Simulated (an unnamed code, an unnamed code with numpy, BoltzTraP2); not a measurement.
# AgRhO2: band edges, effective masses and transport, part 4 of 4

Aim: where do the bands of AgRhO2 have their extrema, how heavy are electrons and holes, and what Seebeck coefficient follows?

unnamed code; DFT LDA, scalar-relativistic, plane waves, PAW.

So far, electron density-of-states mass at 300 K (m_e): step 10 (transport from the interpolated bands) 1.59.

## Step 12: Transport again, with the gap or the interpolation changed

Another number of star functions tests whether the interpolation has settled.

This step: DFT LDA, scalar-relativistic, plane waves, PAW (unnamed code with numpy post-processing).

Numbers from this step:

```
electron density-of-states mass at 300 K : 1.55 m_e, all valleys; rough where light
```

Mean of the diagonal. Seebeck coefficient against n-type doping:

| n-type doping (cm^-3) | 300 K (μV/K) | 600 K (μV/K) | 900 K (μV/K) |
| --- | --- | --- | --- |
| 1.0e17 | -715 | -275 | -200 |
| 1.0e18 | -548 | -297 | -202 |
| 3.0e18 | -454 | -333 | -207 |
| 1.0e19 | -351 | -377 | -222 |
| 3.0e19 | -260 | -340 | -252 |
| 1.0e20 | - | -250 | -267 |
| 3.0e20 | -98.3 | -167 | -212 |
| 1.0e21 | -48.7 | -93.8 | -131 |

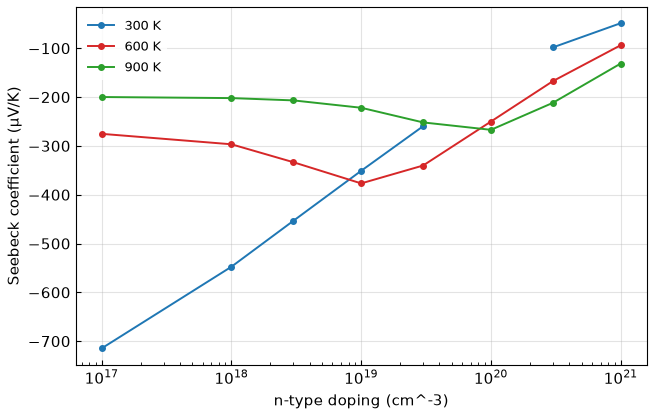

Seebeck coefficient, plotted against n-type doping.

Mean of the diagonal. The Seebeck coefficient by p-type doping:

| p-type doping (cm^-3) | 300 K (μV/K) | 600 K (μV/K) | 900 K (μV/K) |
| --- | --- | --- | --- |
| 1.0e17 | 474 | -270 | -199 |
| 1.0e18 | 714 | -245 | -197 |
| 3.0e18 | 626 | -180 | -192 |
| 1.0e19 | 523 | 76.4 | -172 |
| 3.0e19 | 429 | 382 | -106 |
| 1.0e20 | 326 | 404 | 128 |
| 3.0e20 | 236 | 324 | 303 |
| 1.0e21 | 148 | 227 | 262 |

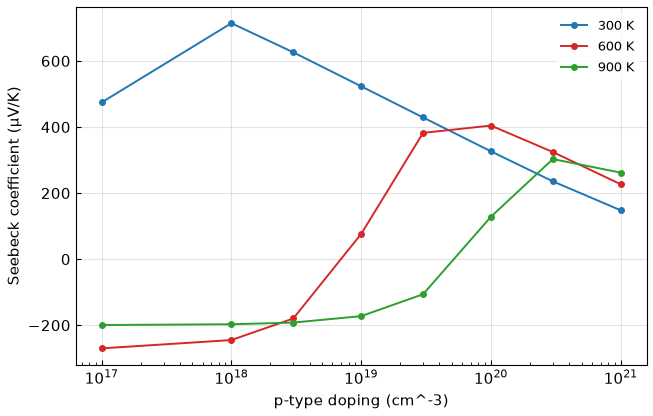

Seebeck coefficient against p-type doping.

The hot, lightly doped rows show conduction by both carriers. Its onset is set by the gap, which a semilocal level does not get right.

Settings: bands on 18×18×18 points, 673 star functions (1 a point), sums on 72×72×72; no shift of the gap.

For p-type 1e18 cm⁻³ at 900 K the Seebeck coefficient goes from -197 to -197 µV/K.

## Step 13: A request that does not fit

In this try the input is made faulty on purpose, to show what that does.

An input tried on the way.

This step: DFT LDA, scalar-relativistic, plane waves, PAW (unnamed code).

Contents of input.yaml:

```yaml
crystal:
  lattice:
    - [1.5121814124, 0.8730583455, 6.1139531928]
    - [-1.5121814124, 0.8730583455, 6.1139531928]
    - [0.0, -1.746116691, 6.1139531928]
  atoms:
    - { symbol: Ag, position: [1.0, 0.0, 0.0] }
    - { symbol: Rh, position: [0.5, 0.5, 0.5] }
    - { symbol: O, position: [0.8874978778, 0.8874978778, 0.8874978778] }
    - { symbol: O, position: [0.1125021222, 0.1125021222, 0.1125021222] }
kpoints:
  mp_grid: { grid: [16, 16, 16] }
hamiltonian:
  xc: lda
scf:
  occupations: { method: fixed }
output:
  forces: true
  stress: true
  eigenvalues: true
phonons:
  method: dfpt
  qmesh: [2, 2, 2]
  carrier_mobility: {}
```

Launch:

```sh
$ dft run input.yaml --threads 2 --pin off --max-ram 5120MiB --backend cpu --events-out ev --progress --plain --runs-dir out
```

Log:

```text
Error: invalid value for `phonons.carrier_mobility`: set with method: dfpt — the carriers' mobility is built on the displaced supercells of the finite-displacement method alone, not yet on the responses; remove carrier_mobility or use method: fd, without the keys that are dfpt's alone (method's entry in the input reference names them)
```

Wall time 0.02 s (2 threads of Intel Xeon Platinum 8375C at 2.90GHz (Ice Lake), shared host); peak memory 0.044 GiB.

The input was rejected at the start.

The program's message: “Error: invalid value for `phonons.carrier_mobility`: set with method: dfpt — the carriers' mobility is built on the displaced supercells of the finite-displacement method alone, not yet on the respons …”

The fault put into the input: carrier mobility asked with linear response; it is built on displaced supercells, so the method must be fd.

## Step 14: Another input tried

In this try the input is made faulty on purpose, to show what that does.

Changes to input.yaml since step 13:

```diff
@@ -22,3 +22,2 @@
   method: dfpt
-  qmesh: [2, 2, 2]
-  carrier_mobility: {}
+  electron_phonon_deformation_potentials: {}
```

Log:

```text
Error: YAML parse error: error: line 23 column 43: missing field `window_half_width`
  --> <input>:23:43
   |
21 | phonons:
22 |   method: dfpt
23 |   electron_phonon_deformation_potentials: {}
   |                                           ^ missing field `window_half_width`
```

The job ended after 0.02 s (2 threads; peak memory 0.03 GiB).

The program refused the input before any cycle.

The program's message: “Error: YAML parse error: error: line 23 column 43: missing field `window_half_width`
  --> <input>:23:43
   |
21 | phonons:
22 |   method: dfpt
23 |   electron_phonon_deformation_potentials: {}
   | …”

The fault put into the input: the export lacks its energy window, which has no default.

## Step 15: Summary of results

```yaml
gap: 0.450 eV, indirect
valence_band_maximum: k = (0, 0.36, 0.64)
conduction_band_minimum: k = (0.09, 0.41, 0.41)
electron_masses_m: 0.284, 0.479, 0.736
electron_valleys: 6
hole_masses_m: 1.27, 1.43, 8.09
hole_valleys: 6
seebeck_coefficient_at_300_k_n_type_1e19_cm_minus3_x_y_z: -356, -356, -354 µV/K
seebeck_coefficient_at_300_k_p_type_1e19_cm_minus3_x_y_z: 511, 511, 551 µV/K
```

**Reading.** AgRhO2 has an indirect gap of 0.45 eV at this level, from k = (0, 0.36, 0.64) to k = (0.09, 0.41, 0.41), with conductivity masses of 0.43 mₑ (from the curvature) for electrons and 1.9 mₑ for holes. The conduction valley is anisotropic: its heaviest mass is 2.6 times its lightest. At 1e20 cm⁻³ and 300 K the power factor over τ is larger for electrons, by a factor of 1.2; equal relaxation times are assumed, which favours heavy bands. At low doping and high temperature, carriers excited across this gap cut the Seebeck coefficient and raise the Lorenz number. Semilocal functionals usually give gaps that are too small, and light masses that are too light along with them. Spin–orbit coupling is left out, which can shift and split bands of the heavier elements. Heavy hole masses rest on level differences of a few meV, which the changing plane-wave count disturbs at this cutoff; they can be off by a quarter.

[Launcher and loader lines and one remark on files are left out of these logs.]

[Logs are printed without paths, hosts, clocks, repeated set-up lines and the standing remarks that a program may print on its own settings, such as how far it seeks lower states.]

[Hosts, paths, dates, database ids (printed as entryN), source tags and the programs' standing remarks are cut or masked in the printed files.]
